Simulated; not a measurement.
## Run report: CH5FSSn (charge +4), single-point calculation

CH5FSSn, charge +4, computed with RKS B2GP-PLYP/ANO-RCC-VTZP.

Some settings of this run were made unusual or wrong on purpose. The geometry comes from this level: PBE0-D4/def2-TZVP. Figures and captions count atoms from 1; the log counts them from 0 in places.

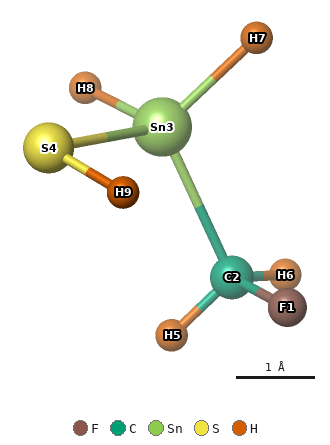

*The structure (ball-and-stick view, seen at a tilt; atoms are numbered from 1 in the order of the input). Sticks mark near contacts.*

## What the run reported

```json
{"quantity": "outcome", "value": "converged"}
{"quantity": "total energy", "value": "−182671.8983 eV"}
{"quantity": "mean-field energy", "value": "−182659.4718 eV"}
{"quantity": "SCF solution under orbital rotations", "value": "stable within restricted orbitals"}
{"quantity": "largest force (length of the vector)", "value": "10.549 eV/Å"}
{"quantity": "hardware", "value": "4 threads of Arm Neoverse V2, 23 GiB of memory available, shared host"}
{"quantity": "wall time", "value": "51 s (CPU time 3.3 min)"}
{"quantity": "peak memory", "value": "1.1 GiB"}
```

## What went wrong

A setting was made wrong on purpose: charge. The program still converged, but the numbers can't be taken as results for the intended system.

## Input file
```yaml
crystal:
  periodic: [false, false, false]
  atoms:
    - {symbol: F, position_ang: [-0.623180, 1.459200, -1.211844]}
    - {symbol: C, position_ang: [0.579438, 0.958232, -0.737862]}
    - {symbol: Sn, position_ang: [0.211832, -0.951316, 0.220464]}
    - {symbol: S, position_ang: [-1.308689, -0.532782, 2.032487]}
    - {symbol: H, position_ang: [0.990816, 1.668503, -0.017100]}
    - {symbol: H, position_ang: [1.268989, 0.857608, -1.580142]}
    - {symbol: H, position_ang: [-0.480333, -2.040182, -0.897403]}
    - {symbol: H, position_ang: [1.624568, -1.589471, 0.932303]}
    - {symbol: H, position_ang: [-2.175141, 0.123907, 1.242098]}
basis:
  gaussian: {orbitals: ANO-RCC-VTZP}
total_charge: 4
hamiltonian: {xc: {name: B2GP-PLYP}}
output: {forces: true}
```

Launch command:
```bash
dft run in.yaml --threads 4 --pin off --events-out ev --progress --plain --max-ram 10444MiB
```

## Log
```
Functional definition: B2GP-PLYP
  name "B2GP-PLYP"
  cite "Karton, Tarnopolsky, Lamère, Schatz & Martin, J. Phys. Chem. A 112, 12868 (2008) doi:10.1021/jp801805p"
  cite "Becke, Phys. Rev. A 38, 3098 (1988) doi:10.1103/PhysRevA.38.3098"
  cite "Lee, Yang & Parr, Phys. Rev. B 37, 785 (1988) doi:10.1103/PhysRevB.37.785"
  parameter a = 0.65
  parameter c = 0.36
  exchange = (1 - a)*b88_x + a*exact_x
  correlation = (1 - c)*lyp_c + c*(mp2_os + mp2_ss)
1518 factors; integrals over basis functions are off by at most 9.4e-4 eV
mean field evaluation 1: about -182587.4543 eV, gradient 1.8e2 eV
mean field evaluation 2: about -182587.7464 eV, gradient 1.8e2 eV
mean field evaluation 4: about -182635.8883 eV, gradient 8.2e1 eV
mean field evaluation 8: about -182658.2466 eV, gradient 1.9e1 eV
mean field evaluation 16: about -182659.4633 eV, gradient 3.8e-1 eV
mean field evaluation 32: about -182659.4716 eV, gradient 4.6e-4 eV
mean field evaluation 64: about -182595.1374 eV, gradient 1.5e2 eV
mean field evaluation 96: about -182639.0777 eV, gradient 2.2e1 eV
mean field -182659.47158826 eV, -6712.6117698320 hartree, gradient 7.2e-6 eV, S^2 0.000000; 2 other end points of the search recorded, 0 dependent functions left out; unrestricted orbitals would lower it
25 core orbitals not correlated: weight in the atoms' cores, before any rotation towards them, 1.000 or more for the frozen orbitals, at most 0.000 for the correlated occupied ones
reference -182659.47176507 eV, -6712.6117763293 hartree; 16, 16 occupied and 191, 191 virtual orbitals, 1518 factors
second order -34.51822410 eV of doubles, -0.00000000 eV of singles
the calculation of the forces begins
Total energy: -182671.89832574 eV, -6713.0684440111 hartree
Relativity: scalar
Atom 0 at    -0.623180     1.459200    -1.211844 Å, force     3.421034    -2.568057     1.832318 eV/Å
Atom 1 at     0.579438     0.958232    -0.737862 Å, force    -2.043966     8.946950    -5.201294 eV/Å
Atom 2 at     0.211832    -0.951316     0.220464 Å, force    -0.686329    -3.915355     0.729948 eV/Å
Atom 3 at    -1.308689    -0.532782     2.032487 Å, force    -1.283936    -0.833503     2.140348 eV/Å
Atom 4 at     0.990816     1.668503    -0.017100 Å, force    -0.227715     0.032742     2.391035 eV/Å
Atom 5 at     1.268989     0.857608    -1.580142 Å, force     0.455885    -2.084482    -1.396734 eV/Å
Atom 6 at    -0.480333    -2.040182    -0.897403 Å, force    -0.904109    -0.823081    -0.878638 eV/Å
Atom 7 at     1.624568    -1.589471     0.932303 Å, force     2.293223     0.087648     0.573441 eV/Å
Atom 8 at    -2.175141     0.123907     1.242098 Å, force    -1.024087     1.157137    -0.190425 eV/Å
Dipole moment:    -0.074362     0.622707     0.326533 e Å
```
